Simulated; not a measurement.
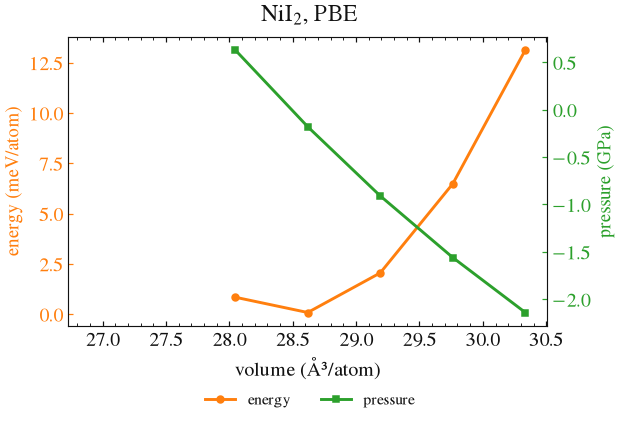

Plotted: energy and pressure against volume for NiI₂, space group R-3m (No. 166).

Cell as given: a = 6.920 Å, b = 6.920 Å, c = 6.920 Å, α = 32.67°, β = 32.67°, γ = 32.67°; 3 atoms.

Method: all-electron LAPW DFT, collinear spins; energies at scaled volumes of the given cell, shape and fractions fixed, counted from the fit's minimum, third-order Birch-Murnaghan fit. Level: PBE, collinear spin.

k mesh 8×8×8; occupations Fermi–Dirac; smearing width 0.05 eV; potentials all electron LAPW, scalar relativistic; program settings basis error eV/atom 0.001.

The points at volume 26.90 Å³/atom and 27.47 Å³/atom are left out of the plot. What values does the calculation give there?

| volume (Å³/atom) | energy (meV/atom) | pressure (GPa) |
| --- | --- | --- |
| 26.90 | 11.81 | 2.51 |
| 27.47 | 4.64 | 1.52 |

Limits of the calculation: shape and atomic fractions are frozen while scaling, which makes layered, chain and framework solids too stiff.

The PBE equation of state behind this (3 atoms in its input) needed 6.3 min of wall time on 4 threads of Intel Xeon at 2.7 GHz. The host was shared, and the program was a development build.
